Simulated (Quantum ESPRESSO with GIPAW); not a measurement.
# ³¹P shift of Li₃PO₄, calculated and measured

Li₃PO₄ in the orthorhombic space group Pmn2₁. GIPAW with PBEsol, as programmed for Quantum ESPRESSO, gave the shielding tensors, after the atoms had been relaxed in the given cell. A straight line, fitted to 8 measured shifts of other solids with a scatter of 1.1 ppm, turns shielding into shift; the zero is 85 % H₃PO₄ in water. The spectrum is drawn from the tensors for spinning at 5 kHz in 18.8 T, with lines 1.2 ppm wide; couplings between nuclei are left out.

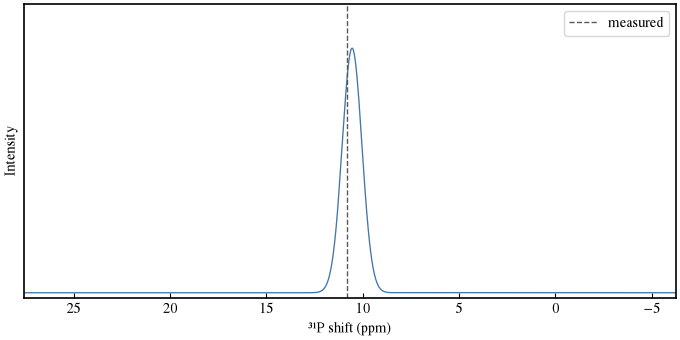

All P atoms are equivalent, each with four O at 1.55 Å, none of them bridging.

Measured shift (dashed): 10.8 ppm, in “Formation of Geopolymers Using Sodium Silicate Solution and Aluminum Orthophosphate” (2020, PMC7560488), which quotes earlier work. The calculation misses it by 0.2 ppm.

Measured cost of this study's runs, whether or not they are used above (PBEsol, Li3PO4, 16 atoms, k-mesh 3×3×3, cutoff 55 Ry), all on 8 MPI ranks of Arm Neoverse V2, shared host:

| program | run | wall time |
| --- | --- | --- |
| Quantum ESPRESSO's pw.x | SCF | 43 s |
| Quantum ESPRESSO's gipaw.x | NMR shieldings | 5.6 min |

Each time is that of one step. Some steps read the files of earlier runs, which need not all be listed here.

[This study's Quantum ESPRESSO runs used a patched development version (8.0dev).]
